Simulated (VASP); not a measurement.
# Molecular dynamics of Ca2Zr2Tl2F13 (part 1 of 8)

System: Ca2Zr2Tl2F13 (defect cell, 19 atoms in the cell).
Method: Kohn-Sham DFT of a periodic cell, PBE, VASP PAW PBE potentials, recommended, no spin polarisation (VASP 6.6.1).

The structure derives from a Materials Project entry. It belongs to a series of runs on one base structure; here: dynamics from the start.

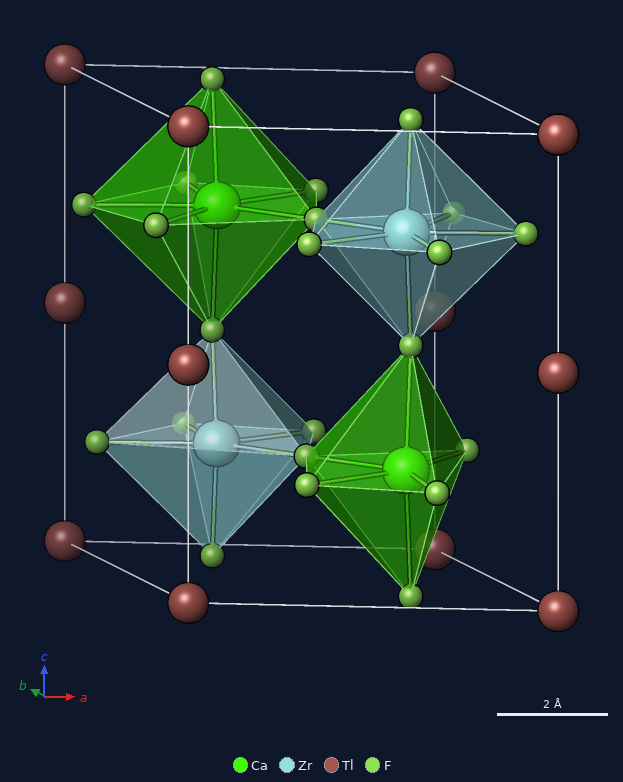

The structure as given in the input (polyhedral view of the cell of the calculation, seen slightly off an axis; polyhedra are completed across the faces of the cell).

### INCAR
```
PREC = Accurate ; ENCUT = 520
EDIFF = 1E-5 ; ISMEAR = -1
SIGMA = 0.05 ; LREAL = Auto
LASPH = T ; NELM = 80
ALGO = Normal ; ISIF = 2
LWAVE = F ; LCHARG = F
GGA = PE ; IBRION = 0
NSW = 40 ; POTIM = 2.0
TEBEG = 1800.0 ; TEEND = 1800.0
ISYM = 0 ; NELMIN = 4
RANDOM_SEED = 388753 0 0 ; MDALGO = 1
ANDERSEN_PROB = 0.0
```

### KPOINTS
```
Automatic mesh
0
Gamma
  2 2 1
```

### POSCAR
```
Ca2Zr2Tl2F13
1.0
    3.5738420000     -5.7811130000      0.0000000000
    3.5738420000      5.7811130000      0.0000000000
    0.0000000000      0.0000000000      8.8240210000
Ca Zr Tl F
2 2 2 13
Direct
    0.3087610000      0.6912390000      0.7500000000
    0.6912390000      0.3087610000      0.2500000000
    0.6926290000      0.3073710000      0.7500000000
    0.3073710000      0.6926290000      0.2500000000
    0.0000000000      0.0000000000      0.5000000000
    0.0000000000      0.0000000000      0.0000000000
    0.9353670000      0.6514560000      0.7500000000
    0.3485440000      0.0646330000      0.7500000000
    0.6514560000      0.9353670000      0.2500000000
    0.7010590000      0.2989410000      0.5132310000
    0.2989410000      0.7010590000      0.4867690000
    0.2989410000      0.7010590000      0.0132310000
    0.7010590000      0.2989410000      0.9867690000
    0.5102290000      0.4897710000      0.7500000000
    0.4897710000      0.5102290000      0.2500000000
    0.0225260000      0.3283190000      0.7500000000
    0.9774740000      0.6716810000      0.2500000000
    0.6716810000      0.9774740000      0.7500000000
    0.3283190000      0.0225260000      0.2500000000
```

Launch command:
```bash
cat potpaw_PBE.64/Ca_sv/POTCAR potpaw_PBE.64/Zr_sv/POTCAR potpaw_PBE.64/Tl_d/POTCAR potpaw_PBE.64/F/POTCAR > POTCAR
mpirun -np 1 vasp_std > vasp.out
```

### OSZICAR
```
N       E                     dE             d eps       ncg     rms          rms(c)
DAV:   1     0.160687376467E+04    0.16069E+04   -0.86399E+04   768   0.160E+03
DAV:   2     0.159929361292E+02   -0.15909E+04   -0.15463E+04   920   0.441E+02
DAV:   3    -0.121672491336E+03   -0.13767E+03   -0.13707E+03   904   0.132E+02
DAV:   4    -0.128268172862E+03   -0.65957E+01   -0.65819E+01  1200   0.233E+01
DAV:   5    -0.128867694987E+03   -0.59952E+00   -0.59943E+00  1184   0.448E+00    0.321E+01
DAV:   6    -0.111614879036E+03    0.17253E+02   -0.74772E+01   936   0.333E+01    0.134E+01
DAV:   7    -0.111807507969E+03   -0.19263E+00   -0.88290E+00  1000   0.920E+00    0.763E+00
DAV:   8    -0.111690206163E+03    0.11730E+00   -0.11642E+00   968   0.421E+00    0.156E+00
DAV:   9    -0.111669302906E+03    0.20903E-01   -0.34283E-01   952   0.210E+00    0.730E-01
DAV:  10    -0.111675929153E+03   -0.66262E-02   -0.94846E-02   904   0.129E+00    0.602E-01
DAV:  11    -0.111672435158E+03    0.34940E-02   -0.12181E-02   904   0.456E-01    0.167E-01
DAV:  12    -0.111672677404E+03   -0.24225E-03   -0.33706E-03   984   0.206E-01    0.728E-02
DAV:  13    -0.111672843981E+03   -0.16658E-03   -0.42257E-04  1040   0.899E-02    0.365E-02
DAV:  14    -0.111672870314E+03   -0.26333E-04   -0.14431E-04   928   0.562E-02    0.161E-02
DAV:  15    -0.111672871474E+03   -0.11601E-05   -0.18546E-05   688   0.199E-02
      1 T=  1802. E= -.10748062E+03 F= -.11167287E+03 E0= -.11165435E+03  EK= 0.41923E+01 SP= 0.00E+00 SK= 0.00E+00
       N       E                     dE             d eps       ncg     rms          rms(c)
DAV:   1    -0.111456254427E+03    0.21662E+00   -0.95820E+01   768   0.390E+01    0.155E+00
DAV:   2    -0.111673220511E+03   -0.21697E+00   -0.23320E+00   832   0.592E+00    0.953E-01
DAV:   3    -0.111667359125E+03    0.58614E-02   -0.48343E-02  1224   0.757E-01    0.591E-01
DAV:   4    -0.111662803803E+03    0.45553E-02   -0.15664E-02   872   0.616E-01    0.238E-01
DAV:   5    -0.111662636444E+03    0.16736E-03   -0.42095E-03   992   0.299E-01    0.114E-01
DAV:   6    -0.111662647466E+03   -0.11021E-04   -0.15923E-03   904   0.174E-01    0.515E-02
DAV:   7    -0.111662627684E+03    0.19781E-04   -0.17838E-04  1016   0.742E-02    0.328E-02
DAV:   8    -0.111662622120E+03    0.55647E-05   -0.83860E-05   776   0.403E-02
      2 T=  1798. E= -.10747989E+03 F= -.11166262E+03 E0= -.11164348E+03  EK= 0.41827E+01 SP= 0.00E+00 SK= 0.00E+00
       N       E                     dE             d eps       ncg     rms          rms(c)
DAV:   1    -0.111546246117E+03    0.11638E+00   -0.16419E+00   832   0.114E+01    0.623E-01
DAV:   2    -0.111606814377E+03   -0.60568E-01   -0.65571E-01   832   0.305E+00    0.517E-01
DAV:   3    -0.111604472825E+03    0.23416E-02   -0.10101E-02   984   0.417E-01    0.334E-01
DAV:   4    -0.111603751581E+03    0.72124E-03   -0.35056E-03   856   0.244E-01    0.175E-01
DAV:   5    -0.111603688458E+03    0.63123E-04   -0.34552E-04  1032   0.718E-02    0.114E-01
DAV:   6    -0.111603652737E+03    0.35720E-04   -0.36114E-04   832   0.798E-02    0.221E-02
DAV:   7    -0.111603648856E+03    0.38810E-05   -0.57411E-05   744   0.321E-02
      3 T=  1773. E= -.10747891E+03 F= -.11160365E+03 E0= -.11158374E+03  EK= 0.41247E+01 SP= 0.00E+00 SK= 0.00E+00
       N       E                     dE             d eps       ncg     rms          rms(c)
DAV:   1    -0.111478237791E+03    0.12541E+00   -0.58246E-02   944   0.891E+00    0.219E-01
DAV:   2    -0.111493389793E+03   -0.15152E-01   -0.15797E-01   832   0.164E+00    0.157E-01
DAV:   3    -0.111493226356E+03    0.16344E-03   -0.17774E-03  1040   0.167E-01    0.102E-01
DAV:   4    -0.111493131896E+03    0.94460E-04   -0.40923E-04   872   0.824E-02    0.552E-02
DAV:   5    -0.111493114929E+03    0.16967E-04   -0.48130E-05   816   0.264E-02    0.390E-02
DAV:   6    -0.111493103149E+03    0.11780E-04   -0.48361E-05   768   0.318E-02    0.143E-02
DAV:   7    -0.111493104067E+03   -0.91866E-06   -0.10067E-05   480   0.135E-02
      4 T=  1725. E= -.10747860E+03 F= -.11149310E+03 E0= -.11147232E+03  EK= 0.40145E+01 SP= 0.00E+00 SK= 0.00E+00
       N       E                     dE             d eps       ncg     rms          rms(c)
DAV:   1    -0.111316337358E+03    0.17677E+00   -0.31124E-02   960   0.872E+00    0.197E-01
DAV:   2    -0.111330111259E+03   -0.13774E-01   -0.14295E-01   832   0.155E+00    0.152E-01
DAV:   3    -0.111329911438E+03    0.19982E-03   -0.11485E-03  1008   0.147E-01    0.103E-01
DAV:   4    -0.111329793697E+03    0.11774E-03   -0.55799E-04   856   0.101E-01    0.444E-02
DAV:   5    -0.111329789022E+03    0.46752E-05   -0.44599E-05   832   0.253E-02
      5 T=  1656. E= -.10747791E+03 F= -.11132979E+03 E0= -.11130809E+03  EK= 0.38519E+01 SP= 0.00E+00 SK= 0.00E+00
       N       E                     dE             d eps       ncg     rms          rms(c)
DAV:   1    -0.111102730652E+03    0.22706E+00   -0.40508E-02  1024   0.850E+00    0.138E-01
DAV:   2    -0.111117189594E+03   -0.14459E-01   -0.14491E-01   840   0.155E+00    0.126E-01
DAV:   3    -0.111117180135E+03    0.94586E-05   -0.13905E-03  1040   0.128E-01    0.929E-02
DAV:   4    -0.111117097671E+03    0.82464E-04   -0.50412E-04   872   0.107E-01    0.408E-02
DAV:   5    -0.111117097684E+03   -0.13270E-07   -0.60730E-05   792   0.299E-02
      6 T=  1564. E= -.10747723E+03 F= -.11111710E+03 E0= -.11109447E+03  EK= 0.36399E+01 SP= 0.00E+00 SK= 0.00E+00
       N       E                     dE             d eps       ncg     rms          rms(c)
DAV:   1    -0.110846098265E+03    0.27100E+00   -0.11417E-01   992   0.834E+00    0.178E-01
DAV:   2    -0.110864026033E+03   -0.17928E-01   -0.18229E-01   848   0.175E+00    0.142E-01
DAV:   3    -0.110864079302E+03   -0.53269E-04   -0.20172E-03  1120   0.144E-01    0.103E-01
DAV:   4    -0.110864011048E+03    0.68254E-04   -0.28305E-04   944   0.798E-02    0.565E-02
DAV:   5    -0.110864002294E+03    0.87540E-05   -0.56763E-05   808   0.323E-02
      7 T=  1456. E= -.10747560E+03 F= -.11086400E+03 E0= -.11084049E+03  EK= 0.33884E+01 SP= 0.00E+00 SK= 0.00E+00
       N       E                     dE             d eps       ncg     rms          rms(c)
DAV:   1    -0.110563833898E+03    0.30018E+00   -0.12019E-01   960   0.817E+00    0.266E-01
DAV:   2    -0.110586051888E+03   -0.22218E-01   -0.23349E-01   832   0.191E+00    0.178E-01
DAV:   3    -0.110585906955E+03    0.14493E-03   -0.29233E-03  1064   0.198E-01    0.117E-01
DAV:   4    -0.110585798191E+03    0.10876E-03   -0.51621E-04   912   0.959E-02    0.668E-02
DAV:   5    -0.110585781170E+03    0.17021E-04   -0.62906E-05   832   0.312E-02    0.439E-02
DAV:   6    -0.110585776124E+03    0.50458E-05   -0.57216E-05   744   0.348E-02
      8 T=  1338. E= -.10747340E+03 F= -.11058578E+03 E0= -.11056150E+03  EK= 0.31124E+01 SP= 0.00E+00 SK= 0.00E+00
       N       E                     dE             d eps       ncg     rms          rms(c)
DAV:   1    -0.110282648407E+03    0.30313E+00   -0.10304E-01   912   0.773E+00    0.247E-01
DAV:   2    -0.110303364988E+03   -0.20717E-01   -0.21518E-01   832   0.183E+00    0.210E-01
DAV:   3    -0.110303081424E+03    0.28356E-03   -0.23424E-03  1024   0.189E-01    0.143E-01
DAV:   4    -0.110302894515E+03    0.18691E-03   -0.86854E-04   840   0.128E-01    0.712E-02
DAV:   5    -0.110302881323E+03    0.13192E-04   -0.77579E-05   952   0.338E-02    0.509E-02
DAV:   6    -0.110302869241E+03    0.12082E-04   -0.79979E-05   808   0.401E-02    0.111E-02
DAV:   7    -0.110302869636E+03   -0.39501E-06   -0.12319E-05   512   0.142E-02
      9 T=  1217. E= -.10747155E+03 F= -.11030287E+03 E0= -.11027797E+03  EK= 0.28313E+01 SP= 0.00E+00 SK= 0.00E+00
       N       E                     dE             d eps       ncg     rms          rms(c)
DAV:   1    -0.110023396343E+03    0.27947E+00   -0.70695E-02   904   0.724E+00    0.220E-01
DAV:   2    -0.110039047244E+03   -0.15651E-01   -0.16286E-01   832   0.162E+00    0.179E-01
DAV:   3    -0.110038854277E+03    0.19297E-03   -0.15146E-03  1000   0.155E-01    0.124E-01
DAV:   4    -0.110038728465E+03    0.12581E-03   -0.57548E-04   840   0.106E-01    0.640E-02
DAV:   5    -0.110038716737E+03    0.11728E-04   -0.70628E-05   872   0.320E-02    0.396E-02
DAV:   6    -0.110038712131E+03    0.46069E-05   -0.49125E-05   736   0.332E-02
     10 T=  1104. E= -.10746974E+03 F= -.11003871E+03 E0= -.11001334E+03  EK= 0.25690E+01 SP= 0.00E+00 SK= 0.00E+00
       N       E                     dE             d eps       ncg     rms          rms(c)
DAV:   1    -0.109803370935E+03    0.23535E+00   -0.51503E-02   912   0.680E+00    0.203E-01
DAV:   2    -0.109815911057E+03   -0.12540E-01   -0.13121E-01   816   0.143E+00    0.167E-01
DAV:   3    -0.109815689039E+03    0.22202E-03   -0.12077E-03   984   0.151E-01    0.116E-01
DAV:   4    -0.109815566903E+03    0.12214E-03   -0.59752E-04   848   0.107E-01    0.559E-02
DAV:   5    -0.109815558689E+03    0.82142E-05   -0.61955E-05   808   0.292E-02
     11 T=  1009. E= -.10746801E+03 F= -.10981556E+03 E0= -.10978988E+03  EK= 0.23475E+01 SP= 0.00E+00 SK= 0.00E+00
       N       E                     dE             d eps       ncg     rms          rms(c)
DAV:   1    -0.109641399279E+03    0.17417E+00   -0.29366E-02   888   0.641E+00    0.151E-01
DAV:   2    -0.109649639996E+03   -0.82407E-02   -0.84729E-02   832   0.118E+00    0.107E-01
DAV:   3    -0.109649576794E+03    0.63202E-04   -0.63278E-04  1048   0.106E-01    0.790E-02
DAV:   4    -0.109649518138E+03    0.58657E-04   -0.48933E-04   848   0.105E-01    0.316E-02
DAV:   5    -0.109649522988E+03   -0.48500E-05   -0.66762E-05   808   0.305E-02
     12 T=   938. E= -.10746710E+03 F= -.10964952E+03 E0= -.10962367E+03  EK= 0.21824E+01 SP= 0.00E+00 SK= 0.00E+00
       N       E                     dE             d eps       ncg     rms          rms(c)
DAV:   1    -0.109540556303E+03    0.10896E+00   -0.18960E-02   976   0.615E+00    0.180E-01
DAV:   2    -0.109547367039E+03   -0.68107E-02   -0.74009E-02   816   0.109E+00    0.110E-01
DAV:   3    -0.109547254250E+03    0.11279E-03   -0.69647E-04   928   0.126E-01    0.791E-02
DAV:   4    -0.109547192879E+03    0.61370E-04   -0.28203E-04   848   0.740E-02    0.384E-02
DAV:   5    -0.109547182447E+03    0.10432E-04   -0.54026E-05   776   0.309E-02    0.221E-02
DAV:   6    -0.109547179247E+03    0.32001E-05   -0.18324E-05   600   0.215E-02
     13 T=   894. E= -.10746693E+03 F= -.10954718E+03 E0= -.10952126E+03  EK= 0.20803E+01 SP= 0.00E+00 SK= 0.00E+00
       N       E                     dE             d eps       ncg     rms          rms(c)
DAV:   1    -0.109499905893E+03    0.47277E-01   -0.13677E-02  1016   0.602E+00    0.105E-01
DAV:   2    -0.109505000117E+03   -0.50942E-02   -0.51741E-02   816   0.925E-01    0.824E-02
DAV:   3    -0.109504954812E+03    0.45305E-04   -0.37007E-04  1064   0.845E-02    0.564E-02
DAV:   4    -0.109504918404E+03    0.36408E-04   -0.29069E-04   840   0.817E-02    0.215E-02
DAV:   5    -0.109504918328E+03    0.75586E-07   -0.28178E-05   704   0.258E-02
     14 T=   876. E= -.10746744E+03 F= -.10950492E+03 E0= -.10947902E+03  EK= 0.20375E+01 SP= 0.00E+00 SK= 0.00E+00
       N       E                     dE             d eps       ncg     rms          rms(c)
DAV:   1    -0.109506340701E+03   -0.14223E-02   -0.11852E-02  1056   0.601E+00    0.119E-01
DAV:   2    -0.109511062198E+03   -0.47215E-02   -0.48977E-02   816   0.900E-01    0.113E-01
DAV:   3    -0.109510964028E+03    0.98170E-04   -0.39248E-04   976   0.957E-02    0.876E-02
DAV:   4    -0.109510893091E+03    0.70937E-04   -0.41259E-04   832   0.101E-01    0.380E-02
DAV:   5    -0.109510896175E+03   -0.30839E-05   -0.87800E-05   864   0.393E-02
     15 T=   878. E= -.10746822E+03 F= -.10951090E+03 E0= -.10948508E+03  EK= 0.20427E+01 SP= 0.00E+00 SK= 0.00E+00
       N       E                     dE             d eps       ncg     rms          rms(c)
DAV:   1    -0.109543990305E+03   -0.33097E-01   -0.10805E-02  1088   0.609E+00    0.173E-01
DAV:   2    -0.109548384790E+03   -0.43945E-02   -0.49657E-02   816   0.913E-01    0.995E-02
DAV:   3    -0.109548288009E+03    0.96781E-04   -0.52834E-04   904   0.115E-01    0.716E-02
DAV:   4    -0.109548249357E+03    0.38652E-04   -0.21141E-04   832   0.663E-02    0.365E-02
DAV:   5    -0.109548243600E+03    0.57573E-05   -0.34089E-05   736   0.260E-02
     16 T=   894. E= -.10746902E+03 F= -.10954824E+03 E0= -.10952256E+03  EK= 0.20792E+01 SP= 0.00E+00 SK= 0.00E+00
       N       E                     dE             d eps       ncg     rms          rms(c)
DAV:   1    -0.109594967364E+03   -0.46718E-01   -0.12059E-02  1080   0.617E+00    0.125E-01
DAV:   2    -0.109599534143E+03   -0.45668E-02   -0.47627E-02   832   0.877E-01    0.122E-01
DAV:   3    -0.109599425355E+03    0.10879E-03   -0.41899E-04   952   0.894E-02    0.898E-02
DAV:   4    -0.109599360192E+03    0.65163E-04   -0.30045E-04   832   0.808E-02    0.431E-02
DAV:   5    -0.109599355950E+03    0.42424E-05   -0.28203E-05   728   0.269E-02
     17 T=   915. E= -.10746978E+03 F= -.10959936E+03 E0= -.10957386E+03  EK= 0.21296E+01 SP= 0.00E+00 SK= 0.00E+00
       N       E                     dE             d eps       ncg     rms          rms(c)
DAV:   1    -0.109645507959E+03   -0.46148E-01   -0.15631E-02  1072   0.627E+00    0.149E-01
DAV:   2    -0.109650516650E+03   -0.50087E-02   -0.53877E-02   832   0.920E-01    0.133E-01
DAV:   3    -0.109650352286E+03    0.16436E-03   -0.62648E-04   928   0.118E-01    0.954E-02
DAV:   4    -0.109650284375E+03    0.67910E-04   -0.30464E-04   856   0.791E-02    0.513E-02
DAV:   5    -0.109650272551E+03    0.11825E-04   -0.33836E-05   736   0.256E-02    0.328E-02
DAV:   6    -0.109650267587E+03    0.49631E-05   -0.46286E-05   800   0.355E-02
     18 T=   937. E= -.10747008E+03 F= -.10965027E+03 E0= -.10962499E+03  EK= 0.21802E+01 SP= 0.00E+00 SK= 0.00E+00
       N       E                     dE             d eps       ncg     rms          rms(c)
DAV:   1    -0.109686381932E+03   -0.36109E-01   -0.26121E-02  1040   0.633E+00    0.150E-01
DAV:   2    -0.109691990344E+03   -0.56084E-02   -0.60119E-02   840   0.951E-01    0.129E-01
DAV:   3    -0.109691840403E+03    0.14994E-03   -0.86002E-04   960   0.121E-01    0.886E-02
DAV:   4    -0.109691782692E+03    0.57711E-04   -0.20674E-04   872   0.615E-02    0.536E-02
DAV:   5    -0.109691762908E+03    0.19784E-04   -0.24518E-05   664   0.236E-02    0.368E-02
DAV:   6    -0.109691749610E+03    0.13298E-04   -0.65536E-05   840   0.406E-02    0.433E-03
DAV:   7    -0.109691750508E+03   -0.89718E-06   -0.12798E-05   528   0.142E-02
     19 T=   955. E= -.10747012E+03 F= -.10969175E+03 E0= -.10966673E+03  EK= 0.22216E+01 SP= 0.00E+00 SK= 0.00E+00
       N       E                     dE             d eps       ncg     rms          rms(c)
DAV:   1    -0.109713617483E+03   -0.21868E-01   -0.35280E-02  1136   0.635E+00    0.129E-01
DAV:   2    -0.109719176959E+03   -0.55595E-02   -0.58206E-02   832   0.941E-01    0.104E-01
DAV:   3    -0.109719124291E+03    0.52668E-04   -0.93376E-04  1088   0.116E-01    0.716E-02
DAV:   4    -0.109719078425E+03    0.45866E-04   -0.23315E-04   840   0.688E-02    0.341E-02
DAV:   5    -0.109719073383E+03    0.50419E-05   -0.16800E-05   552   0.192E-02
     20 T=   967. E= -.10747014E+03 F= -.10971907E+03 E0= -.10969434E+03  EK= 0.22489E+01 SP= 0.00E+00 SK= 0.00E+00
       N       E                     dE             d eps       ncg     rms          rms(c)
DAV:   1    -0.109725916479E+03   -0.68381E-02   -0.76150E-02  1168   0.638E+00    0.116E-01
DAV:   2    -0.109731828568E+03   -0.59121E-02   -0.60968E-02   864   0.970E-01    0.888E-02
DAV:   3    -0.109731844884E+03   -0.16316E-04   -0.12319E-03  1184   0.118E-01    0.586E-02
DAV:   4    -0.109731813278E+03    0.31605E-04   -0.21254E-04   840   0.651E-02    0.240E-02
DAV:   5    -0.109731812795E+03    0.48334E-06   -0.13442E-05   512   0.188E-02
     21 T=   972. E= -.10746977E+03 F= -.10973181E+03 E0= -.10970736E+03  EK= 0.22620E+01 SP= 0.00E+00 SK= 0.00E+00
       N       E                     dE             d eps       ncg     rms          rms(c)
DAV:   1    -0.109726774562E+03    0.50387E-02   -0.61356E-02  1160   0.639E+00    0.111E-01
DAV:   2    -0.109732960158E+03   -0.61856E-02   -0.63447E-02   872   0.978E-01    0.103E-01
DAV:   3    -0.109732931138E+03    0.29019E-04   -0.11725E-03  1128   0.124E-01    0.694E-02
DAV:   4    -0.109732874235E+03    0.56903E-04   -0.33937E-04   840   0.841E-02    0.246E-02
DAV:   5    -0.109732876738E+03   -0.25028E-05   -0.27345E-05   704   0.265E-02
     22 T=   973. E= -.10746963E+03 F= -.10973288E+03 E0= -.10970863E+03  EK= 0.22632E+01 SP= 0.00E+00 SK= 0.00E+00
       N       E                     dE             d eps       ncg     rms          rms(c)
DAV:   1    -0.109720491091E+03    0.12383E-01   -0.53866E-02  1160   0.632E+00    0.898E-02
DAV:   2    -0.109726104040E+03   -0.56129E-02   -0.56820E-02   856   0.940E-01    0.839E-02
DAV:   3    -0.109726106858E+03   -0.28177E-05   -0.91206E-04  1144   0.103E-01    0.589E-02
```

Time and hardware: the PBE dynamics run behind this (19 atoms in its input) took 59 min (wall time) on one MPI rank of AMD EPYC 9R45 (Zen 5). The host was shared with other jobs.
